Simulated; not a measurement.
# How the lattice of LuAs takes up heat

LuAs in the cubic space group Fm3̄m, with a = 5.537 Å. The phonons behind the curve were computed with PBEsol+D3(BJ) by linear response on a 4 × 4 × 4 mesh of wavevectors, at the computed lattice constants.

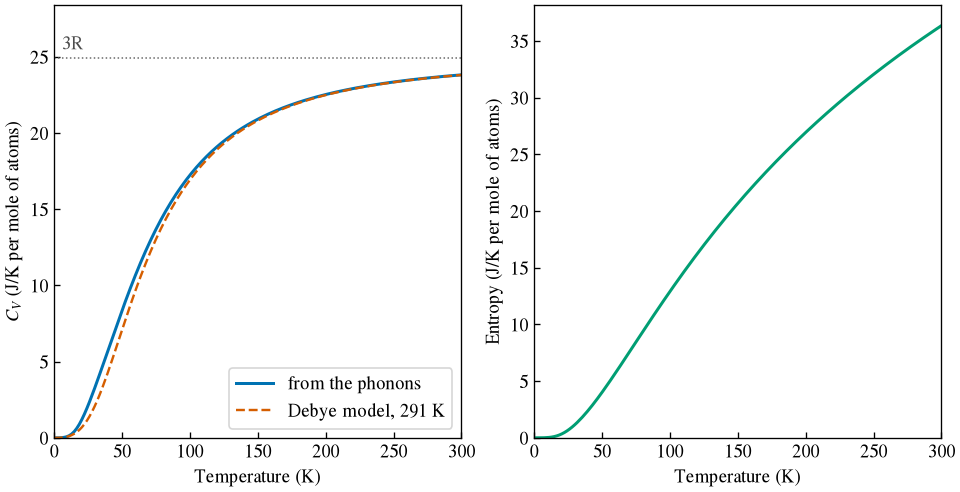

At 300 K the heat capacity is 23.8 J/K per mole of atoms, 95 % of the classical 3R = 24.9. Half of 3R is reached at 69 K and 90 % at 197 K. The highest phonon frequency is 215 cm⁻¹, which corresponds to 309 K: far below that temperature the stiffest modes are hardly excited. The dashed line is a Debye model with 291 K, taken from the second moment of the spectrum. It departs most near 39 K, where it is 1.4 J/K lower than the sum over the computed modes. The vibrational entropy at 300 K is 36.3 J/K per mole of atoms. The calculation is harmonic and at constant volume, so a measured heat capacity at constant pressure lies somewhat higher at high temperature.

Cost of the run (DFPT phonons, PBEsol+D3(BJ), LuAs, 2 atoms, k-mesh 12×12×12, cutoff 420 eV, q-mesh 4×4×4): 14 min of wall time on 4 threads of AMD EPYC 7R43 (Zen 3), shared host.
